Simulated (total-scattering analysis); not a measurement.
# Structure factor of aqueous CsBr, 2.0 mol/kg

922 atoms of aqueous CsBr, 2.0 mol/kg at 300 K were simulated by classical molecular dynamics, Joung-Cheatham ions (J. Phys. Chem. B 112, 9020 (2008)); SPC/E water (Berendsen, Grigera and Straatsma, J. Phys. Chem. 91, 6269 (1987)). The density is 1.30 g/cm³. All curves are averages over 12.5 ps.

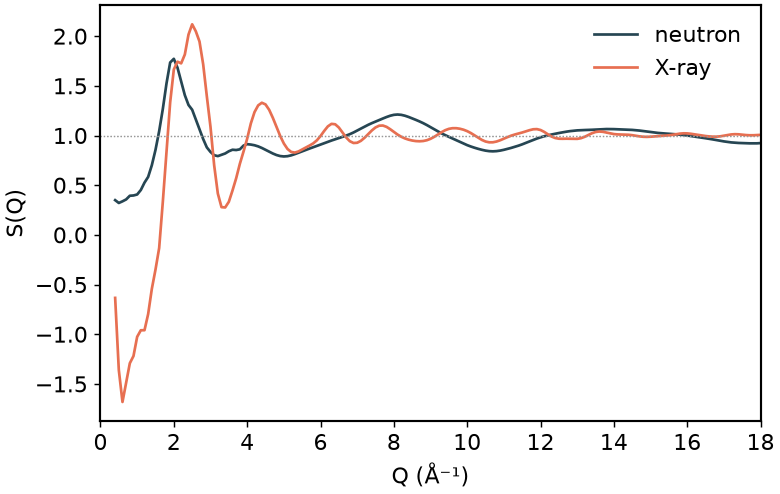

The X-ray curve is highest at Q = 2.51 Å⁻¹ (S ≈ 2.1), the neutron curve at 1.98 Å⁻¹ (S ≈ 1.8). The two differ because they weigh the pairs of atoms differently: O–O counts for 36 % with X-rays (at Q = 0, by the numbers of electrons) and 9 % with neutrons, H–H for 2 % and 46 %. For neutrons all hydrogen is taken as deuterium. The first clear peak of the X-ray curve, at 2.51 Å⁻¹, stands for a repeat length of 2π/Q = 2.50 Å. S(Q) may fall below zero in this (Faber–Ziman) form, because a smooth part from the difference between the atoms, ⟨f²⟩ − ⟨f⟩², is taken off first.

| pair (the largest shares) | share for X-rays at Q = 0 (%) | share for neutrons (%) |
| --- | --- | --- |
| H–H | 2.3 | 46.4 |
| O–H | 18.1 | 40.4 |
| O–O | 36.2 | 8.8 |
| Cs–O | 18.2 | 0.6 |
| Br–O | 11.6 | 0.8 |
| Cs–H | 4.6 | 1.4 |

Measured cost: 69 s on 1 thread of Arm Neoverse V2, shared host (LAMMPS, dynamics of 21800 steps in all, Cs11H600Br11O300, 922 atoms).
